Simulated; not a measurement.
# C$_{2}$H$_{9}$InOS: molecular dynamics

- system: C$_{2}$H$_{9}$InOS
- method: RKS PBE/def2-SVP

The geometry comes from this level: PBE0-D4/def2-TZVP.

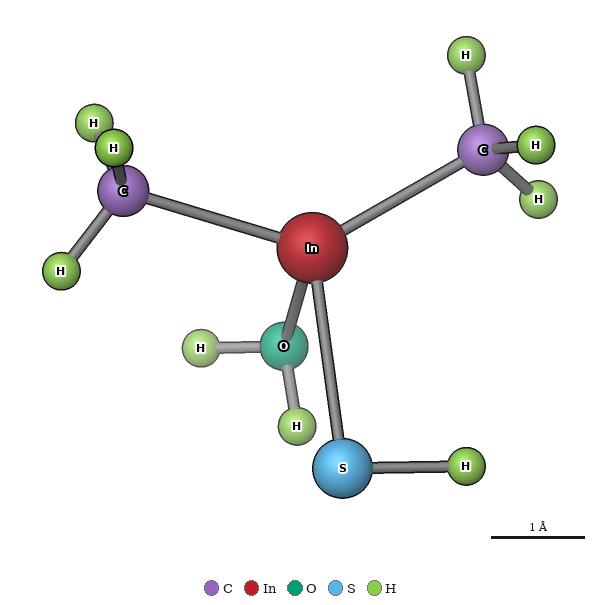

The starting structure (ball-and-stick view, seen at a tilt). Sticks mark near contacts.

## Input file
```yaml
crystal:
  periodic: [false, false, false]
  atoms:
    - {symbol: C, position_ang: [-0.109641, 2.187088, 0.197377]}
    - {symbol: In, position_ang: [0.352367, 0.094413, 0.142174]}
    - {symbol: C, position_ang: [0.459217, -1.448353, 1.634029]}
    - {symbol: O, position_ang: [-1.564900, -0.765371, -1.108194]}
    - {symbol: S, position_ang: [1.485177, -0.607440, -1.942989]}
    - {symbol: H, position_ang: [0.811112, 2.772606, 0.188178]}
    - {symbol: H, position_ang: [-0.695807, 2.446093, -0.685376]}
    - {symbol: H, position_ang: [-0.680167, 2.444693, 1.090251]}
    - {symbol: H, position_ang: [1.317492, -1.280956, 2.287061]}
    - {symbol: H, position_ang: [-0.440690, -1.455485, 2.251554]}
    - {symbol: H, position_ang: [0.576342, -2.423675, 1.159801]}
    - {symbol: H, position_ang: [-1.950579, -1.596174, -0.813611]}
    - {symbol: H, position_ang: [-0.948398, -0.987130, -1.831741]}
    - {symbol: H, position_ang: [1.375576, 0.590591, -2.539613]}
basis:
  gaussian: {orbitals: def2-SVP}
hamiltonian: {xc: {name: PBE}}
md: {timestep: 2 fs, n_steps: 30, ensemble: nvt_langevin, temperature: 700, initial_velocities: maxwell_boltzmann, friction: 0.01, seed: 893}
```

Run on 4 threads of Intel Xeon @ 2.50GHz, 15 GiB of memory available, shared host.

Launched with:
```bash
dft run in.yaml --threads 4 --pin off --events-out ev --progress --plain --max-ram 11315MiB
```

## Output
```
Functional definition: PBE
  name "PBE"
  cite "Perdew, Burke & Ernzerhof, Phys. Rev. Lett. 77, 3865 (1996) doi:10.1103/PhysRevLett.77.3865"
  parent pbe
  parameter kappa = 0.804
  parameter beta = 0.06672455060314922
  exchange = pbe_x(kappa = kappa, mu = beta*pi^2/3)
  correlation = pbe_c(beta = beta)
1502 factors; their error is unknown
mean field evaluation 1: about -20241.7126 eV, gradient 9.2e1 eV
mean field evaluation 2: about -20206.7028 eV, gradient 1.4e2 eV
mean field evaluation 4: about -20261.1218 eV, gradient 1.2e1 eV
mean field evaluation 8: about -20261.4885 eV, gradient 3.2e-1 eV
mean field evaluation 16: about -20261.4404 eV, gradient 4.1e-4 eV
mean field -20261.44039359 eV, -744.5942007669 hartree, gradient 4.1e-5 eV, S^2 0.000000; 0 other end points of the search recorded, 0 dependent functions left out
the calculation of the forces begins
reference -20261.44044318 eV, -744.5942025892 hartree; 33, 33 occupied and 98, 98 virtual orbitals, 1502 factors
md step     0: t =     0.00 fs  T =   650.0 K  F+E_penalty+E_count = -20261.44039359 eV  E_kin = 1.176266 eV  (28 SCF iters)
these checks for a lower state are left out or cut short: starts, cluster_reference, orbital_swaps, neighbouring_geometries, increment
1502 factors; their error is unknown
mean field -20261.11847079 eV, -744.5823703221 hartree, gradient 1.3e-5 eV, S^2 0.000000; 0 other end points of the search recorded, 0 dependent functions left out
the calculation of the forces begins
reference -20261.11851988 eV, -744.5823721262 hartree; 33, 33 occupied and 98, 98 virtual orbitals, 1502 factors
md step     1: t =     2.00 fs  T =   442.0 K  F+E_penalty+E_count = -20261.11847079 eV  E_kin = 0.799807 eV  (29 SCF iters)
[... from here on the SCF iterations and repeated set-up lines of each step are left out, up to the last step ...]
md step     2: t =     4.00 fs  T =   329.7 K  F+E_penalty+E_count = -20260.91374919 eV  E_kin = 0.596622 eV  (29 SCF iters)
md step     3: t =     6.00 fs  T =   395.7 K  F+E_penalty+E_count = -20261.01166213 eV  E_kin = 0.716110 eV  (29 SCF iters)
md step     4: t =     8.00 fs  T =   394.7 K  F+E_penalty+E_count = -20260.83657067 eV  E_kin = 0.714208 eV  (28 SCF iters)
md step     5: t =    10.00 fs  T =   561.7 K  F+E_penalty+E_count = -20261.17697179 eV  E_kin = 1.016536 eV  (27 SCF iters)
md step     6: t =    12.00 fs  T =   532.6 K  F+E_penalty+E_count = -20261.02504039 eV  E_kin = 0.963806 eV  (29 SCF iters)
md step     7: t =    14.00 fs  T =   478.2 K  F+E_penalty+E_count = -20260.90805259 eV  E_kin = 0.865429 eV  (30 SCF iters)
md step     8: t =    16.00 fs  T =   485.0 K  F+E_penalty+E_count = -20260.93899050 eV  E_kin = 0.877685 eV  (28 SCF iters)
md step     9: t =    18.00 fs  T =   366.8 K  F+E_penalty+E_count = -20260.59439311 eV  E_kin = 0.663691 eV  (28 SCF iters)
md step    10: t =    20.00 fs  T =   487.1 K  F+E_penalty+E_count = -20260.92936155 eV  E_kin = 0.881414 eV  (29 SCF iters)
md step    11: t =    22.00 fs  T =   448.7 K  F+E_penalty+E_count = -20260.74217682 eV  E_kin = 0.811953 eV  (28 SCF iters)
md step    12: t =    24.00 fs  T =   438.9 K  F+E_penalty+E_count = -20260.73335350 eV  E_kin = 0.794168 eV  (28 SCF iters)
md step    13: t =    26.00 fs  T =   574.1 K  F+E_penalty+E_count = -20260.90781183 eV  E_kin = 1.038882 eV  (29 SCF iters)
md step    14: t =    28.00 fs  T =   445.6 K  F+E_penalty+E_count = -20260.51994177 eV  E_kin = 0.806464 eV  (29 SCF iters)
md step    15: t =    30.00 fs  T =   497.7 K  F+E_penalty+E_count = -20260.76046163 eV  E_kin = 0.900621 eV  (29 SCF iters)
md step    16: t =    32.00 fs  T =   379.5 K  F+E_penalty+E_count = -20260.49126654 eV  E_kin = 0.686833 eV  (29 SCF iters)
md step    17: t =    34.00 fs  T =   491.0 K  F+E_penalty+E_count = -20260.70639993 eV  E_kin = 0.888592 eV  (29 SCF iters)
md step    18: t =    36.00 fs  T =   458.2 K  F+E_penalty+E_count = -20260.61254663 eV  E_kin = 0.829113 eV  (28 SCF iters)
md step    19: t =    38.00 fs  T =   427.8 K  F+E_penalty+E_count = -20260.65433202 eV  E_kin = 0.774245 eV  (29 SCF iters)
md step    20: t =    40.00 fs  T =   407.9 K  F+E_penalty+E_count = -20260.58256645 eV  E_kin = 0.738096 eV  (29 SCF iters)
md step    21: t =    42.00 fs  T =   429.1 K  F+E_penalty+E_count = -20260.60878750 eV  E_kin = 0.776539 eV  (29 SCF iters)
md step    22: t =    44.00 fs  T =   488.5 K  F+E_penalty+E_count = -20260.64815147 eV  E_kin = 0.883998 eV  (28 SCF iters)
md step    23: t =    46.00 fs  T =   551.7 K  F+E_penalty+E_count = -20260.93643025 eV  E_kin = 0.998314 eV  (29 SCF iters)
md step    24: t =    48.00 fs  T =   505.7 K  F+E_penalty+E_count = -20260.73180838 eV  E_kin = 0.915109 eV  (29 SCF iters)
md step    25: t =    50.00 fs  T =   516.9 K  F+E_penalty+E_count = -20260.80959552 eV  E_kin = 0.935465 eV  (28 SCF iters)
md step    26: t =    52.00 fs  T =   484.1 K  F+E_penalty+E_count = -20260.72699619 eV  E_kin = 0.876130 eV  (28 SCF iters)
md step    27: t =    54.00 fs  T =   467.1 K  F+E_penalty+E_count = -20260.63219174 eV  E_kin = 0.845219 eV  (28 SCF iters)
md step    28: t =    56.00 fs  T =   534.7 K  F+E_penalty+E_count = -20260.80867179 eV  E_kin = 0.967700 eV  (29 SCF iters)
md step    29: t =    58.00 fs  T =   533.2 K  F+E_penalty+E_count = -20260.85539673 eV  E_kin = 0.964901 eV  (28 SCF iters)
these checks for a lower state are left out or cut short: starts, cluster_reference, orbital_swaps, neighbouring_geometries, increment
1502 factors; their error is unknown
mean field -20260.83893588 eV, -744.5720976039 hartree, gradient 7.8e-6 eV, S^2 0.000000; 0 other end points of the search recorded, 0 dependent functions left out
the calculation of the forces begins
reference -20260.83898518 eV, -744.5720994154 hartree; 33, 33 occupied and 98, 98 virtual orbitals, 1502 factors
1502 factors; their error is unknown
mean field evaluation 256: about -20260.4279 eV, gradient 1.4e1 eV
mean field -20260.83893588 eV, -744.5720976039 hartree, gradient 8.1e-6 eV, S^2 0.000000; 1 other end points of the search recorded, 0 dependent functions left out
the calculation of the forces begins
reference -20260.83898518 eV, -744.5720994154 hartree; 33, 33 occupied and 98, 98 virtual orbitals, 1502 factors
md step    30: t =    60.00 fs  T =   585.5 K  F+E_penalty+E_count = -20260.83893588 eV  E_kin = 1.059543 eV  (29 SCF iters)
```

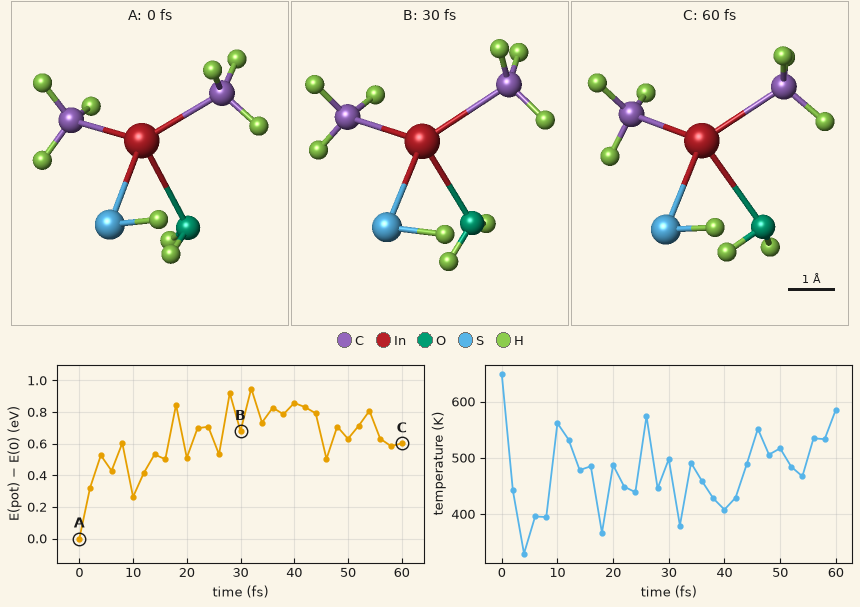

Frames of the molecular dynamics (ball-and-stick, seen at a tilt) above the curves, on which the letters mark them. The trajectory kept here has 31 frames over 60 fs. The temperature starts at 650 K, ranges from 330 to 650 K and averages 485 K over the second half. The potential energy ends 0.601 eV above its first value. After an unweighted best fit of the last frame on the first, the root-mean-square displacement is 0.41 Å, and H12 has moved furthest (0.90 Å).

```
Total energy: -20260.83898518 eV, -744.5720994154 hartree
Atom 0 at    -0.331585     1.895149     0.639330 Å, force    -1.073935     0.572235    -0.761424 eV/Å
Atom 1 at     0.516932    -0.028179     0.151778 Å, force     0.112332     0.415475    -0.259184 eV/Å
Atom 2 at     0.840539    -1.523887     1.645433 Å, force     1.393729     0.946855     1.258525 eV/Å
Atom 3 at    -1.364690    -0.496221    -1.311921 Å, force    -0.893665    -2.354231    -0.507596 eV/Å
Atom 4 at     1.639800    -0.685037    -2.077651 Å, force     0.368123    -2.216816     1.607906 eV/Å
Atom 5 at     0.427990     2.718013     0.749213 Å, force    -0.585467    -0.272008    -0.328059 eV/Å
Atom 6 at    -1.179307     2.084018    -0.157221 Å, force     1.520081     0.076442     1.285292 eV/Å
Atom 7 at    -0.816897     1.735279     1.635276 Å, force     0.093969     0.109996    -0.282158 eV/Å
Atom 8 at     1.910318    -1.359902     2.077047 Å, force    -1.494210    -0.335254    -0.473394 eV/Å
Atom 9 at     0.088508    -1.608041     2.454279 Å, force     0.085739     0.312053     0.034598 eV/Å
Atom 10 at     0.815351    -2.428357     1.093495 Å, force     0.249009    -1.730572    -0.689564 eV/Å
Atom 11 at    -2.176355    -1.115960    -1.254034 Å, force     1.295713     1.196968     0.153983 eV/Å
Atom 12 at    -0.691020    -1.104216    -1.788418 Å, force    -0.456495     0.993591     0.101241 eV/Å
Atom 13 at     1.339437     0.436600    -2.611998 Å, force    -0.614925     2.285266    -1.140165 eV/Å
Dipole moment:    -0.572376    -0.140751     0.110138 e Å
```

## Trajectory as extended XYZ (Å, eV, eV/Å), 7 of the 31 frames kept, from step=0 to step=30
```
14
Properties=species:S:1:pos:R:3:forces:R:3 step=0 time_fs=0.0 energy=-20261.44039 temperature=650.0
C    -0.1096    2.1871    0.1974    0.0357  -0.1609   0.0036
In    0.3524    0.0944    0.1422   -0.1011   0.0199   0.1054
C     0.4592   -1.4484    1.6340   -0.0158   0.1217  -0.1389
O    -1.5649   -0.7654   -1.1082   -0.3350   0.8992   0.3022
S     1.4852   -0.6074   -1.9430    0.1969  -0.6029  -0.1243
H     0.8111    2.7726    0.1882    0.4777   0.2945  -0.0035
H    -0.6958    2.4461   -0.6854   -0.3006   0.1346  -0.4543
H    -0.6802    2.4447    1.0903   -0.2972   0.1279   0.4649
H     1.3175   -1.2810    2.2871    0.4472   0.0958   0.3266
H    -0.4407   -1.4555    2.2516   -0.4618   0.0000   0.3217
H     0.5763   -2.4237    1.1598    0.0747  -0.5040  -0.2423
H    -1.9506   -1.5962   -0.8136   -0.2091  -0.6485   0.1722
H    -0.9484   -0.9871   -1.8317    0.5290  -0.2380  -0.5096
H     1.3756    0.5906   -2.5396   -0.0405   0.4608  -0.2237
14
Properties=species:S:1:pos:R:3:forces:R:3 step=5 time_fs=10.0 energy=-20261.17697 temperature=561.7
C    -0.1641    2.1978    0.3100   -0.1698  -0.2369   0.3400
In    0.3638    0.0781    0.1323    0.0576   0.5837   0.6774
C     0.4908   -1.4645    1.6447   -0.0576   0.2765   1.1420
O    -1.5220   -0.7329   -1.0851   -0.7484   0.4554   0.3716
S     1.4965   -0.5768   -2.0015    0.2467  -1.3875   0.6920
H     0.6250    2.9349    0.4181    1.0439   0.1849  -0.2092
H    -0.7266    2.4657   -0.5785   -0.3985   0.1526  -0.7316
H    -0.8007    2.4559    1.1650   -0.4735  -0.4178   0.4125
H     1.4280   -1.3571    2.2217    0.2095   0.3051   0.0479
H    -0.3139   -1.4671    2.4233    0.0492   0.3465  -0.3446
H     0.5421   -2.4887    1.3105   -0.0463  -0.9263  -0.8122
H    -2.1584   -1.4449   -0.8699    0.3576  -0.0248  -0.0181
H    -0.7610   -1.0979   -1.5809    0.2486  -0.5870  -0.9035
H     1.2172    0.5496   -2.6109   -0.3188   1.2756  -0.6641
14
Properties=species:S:1:pos:R:3:forces:R:3 step=10 time_fs=20.0 energy=-20260.92936 temperature=487.1
C    -0.2592    2.2619    0.4615   -1.0232  -2.5908  -1.8739
In    0.3877    0.0697    0.1214    0.0610   0.6018   0.8786
C     0.5768   -1.5380    1.6761   -0.4975   1.9460   0.2654
O    -1.4558   -0.6808   -1.0966   -1.7196  -0.1342   0.4360
S     1.5319   -0.5772   -2.0310   -0.0781   0.0085   0.0950
H     0.6455    2.8233    0.4220    0.8737   1.0904   0.7674
H    -0.7721    2.3764   -0.5226    0.0120   0.2520   0.1899
H    -1.0364    2.2296    1.2339    0.3928   0.5469   0.5835
H     1.5466   -1.2533    2.1203    0.1411  -0.4079   0.1986
H    -0.2331   -1.3529    2.4318    0.3708  -0.2154  -0.2961
H     0.5441   -2.5369    1.2816    0.1242  -0.9817  -0.3296
H    -2.2420   -1.2368   -0.8469    0.6380   0.4793  -0.0249
H    -0.8490   -1.2850   -1.5445    0.6755  -0.5508  -0.9145
H     1.1130    0.5430   -2.6901    0.0293  -0.0441   0.0246
14
Properties=species:S:1:pos:R:3:forces:R:3 step=15 time_fs=30.0 energy=-20260.76046 temperature=497.7
C    -0.3179    2.2102    0.4858   -0.0114  -1.1007  -0.1925
In    0.4172    0.0507    0.1148    0.3889   0.2971   0.4387
C     0.6926   -1.5698    1.6687    0.1575   2.2340   0.4927
O    -1.3944   -0.6345   -1.1217    0.5172  -0.4190  -1.2301
S     1.5654   -0.6005   -2.0530   -0.5686   1.0609  -0.5842
H     0.4982    2.8639    0.8058    0.7789   0.3970  -0.8423
H    -0.8782    2.4880   -0.4647    0.4618   0.1436   1.1137
H    -0.8702    2.2660    1.4449   -0.8968  -0.4268  -0.3463
H     1.6882   -1.4298    2.1668   -0.5303   0.3496   0.0757
H    -0.1663   -1.3440    2.3457    0.4677  -0.1617   0.2358
H     0.6832   -2.6006    1.4347   -0.3141  -1.7272  -0.9935
H    -2.2297   -0.9264   -0.7313   -0.3718  -0.5353  -0.1464
H    -1.0304   -1.2539   -1.8532   -0.5785   0.8738   1.2814
H     1.0726    0.5169   -2.7901    0.4996  -0.9851   0.6974
14
Properties=species:S:1:pos:R:3:forces:R:3 step=20 time_fs=40.0 energy=-20260.58257 temperature=407.9
C    -0.3033    2.1330    0.5272   -1.5057   0.3426  -0.7844
In    0.4539    0.0238    0.1180    0.2905   0.6512  -0.1513
C     0.7679   -1.5584    1.6364   -0.4838   2.5578   2.3676
O    -1.3342   -0.6021   -1.1642    0.4973  -0.9964  -2.8103
S     1.5949   -0.6255   -2.0624   -0.3282   0.9402  -0.6732
H     0.4870    2.8944    0.6392    0.3275  -0.1846   0.5603
H    -1.0324    2.6988   -0.1816    0.9087  -1.2844   0.2090
H    -0.9650    2.0222    1.4258    0.6718   0.1955   0.1377
H     1.7004   -1.3829    2.2328    0.0903  -0.1730  -0.6832
H     0.0228   -1.4825    2.5014    0.1507   0.1650  -0.9144
H     0.6891   -2.5499    1.3137    0.1541  -2.1598  -1.0468
H    -2.1474   -0.9454   -0.8233   -1.5515  -0.5160   0.7726
H    -1.1989   -1.1499   -2.0436    0.3331   1.3545   2.0537
H     1.1125    0.4236   -2.9047    0.4451  -0.8926   0.9627
14
Properties=species:S:1:pos:R:3:forces:R:3 step=25 time_fs=50.0 energy=-20260.80960 temperature=516.9
C    -0.3440    2.0334    0.5650   -0.1649  -0.4680  -0.3447
In    0.4891   -0.0045    0.1281   -0.1566   1.0286  -0.2293
C     0.8104   -1.5260    1.6622    0.5296   1.9801   1.2800
O    -1.3366   -0.5574   -1.2361    0.4526  -0.3830  -0.9025
S     1.6099   -0.6340   -2.0752   -0.0067  -0.1621  -0.0092
H     0.5129    2.7167    0.7825   -0.4370   0.1184  -0.4860
H    -1.1315    2.3744   -0.2187    1.2492  -0.2809   1.2071
H    -0.7739    1.7898    1.5653   -0.3867   0.3316  -0.2742
H     1.8999   -1.4165    1.9808   -1.1433   0.0847   0.3511
H    -0.0010   -1.5612    2.4612    1.0661   0.0311  -0.5898
H     0.8307   -2.3628    1.0456   -0.2862  -2.5384  -1.2005
H    -2.1725   -0.9498   -0.9235    0.0185  -0.3924  -0.3693
H    -0.8749   -1.0734   -1.9983   -0.7283   0.5971   1.2901
H     1.2314    0.4001   -2.8864   -0.0063   0.0532   0.2771
14
Properties=species:S:1:pos:R:3:forces:R:3 step=30 time_fs=60.0 energy=-20260.83894 temperature=585.5
C    -0.3316    1.8951    0.6393   -1.0739   0.5722  -0.7614
In    0.5169   -0.0282    0.1518    0.1123   0.4155  -0.2592
C     0.8405   -1.5239    1.6454    1.3937   0.9469   1.2585
O    -1.3647   -0.4962   -1.3119   -0.8937  -2.3542  -0.5076
S     1.6398   -0.6850   -2.0777    0.3681  -2.2168   1.6079
H     0.4280    2.7180    0.7492   -0.5855  -0.2720  -0.3281
H    -1.1793    2.0840   -0.1572    1.5201   0.0764   1.2853
H    -0.8169    1.7353    1.6353    0.0940   0.1100  -0.2822
H     1.9103   -1.3599    2.0770   -1.4942  -0.3353  -0.4734
H     0.0885   -1.6080    2.4543    0.0857   0.3121   0.0346
H     0.8154   -2.4284    1.0935    0.2490  -1.7306  -0.6896
H    -2.1764   -1.1160   -1.2540    1.2957   1.1970   0.1540
H    -0.6910   -1.1042   -1.7884   -0.4565   0.9936   0.1012
H     1.3394    0.4366   -2.6120   -0.6149   2.2853  -1.1402
```

## Key numbers

| quantity | value |
| --- | --- |
| outcome | finished |
| mean temperature over the second half | 485 K |
| trajectory | 30 steps, 60 fs |
| ensemble | nvt_langevin |
| temperature in the input | 700 K |
| time step | 2 fs |
| potential energy (last step) | −20260.8390 eV |
| SCF solution under orbital rotations (last step) | stable |
| largest force (length of the vector) (last step) | 2.763 eV/Å |
| dipole moment (last step) | 2.88 D |
| wall time | 74 s (CPU time 4.5 min) |
| peak memory | 0.2 GiB |

## Notes

So short a trajectory is not equilibrated. The logged temperature at the start can lie below the typed one, since it is counted over all degrees of freedom. The temperature stays far from the 700 K of the thermostat over the second half: the run isn't equilibrated.
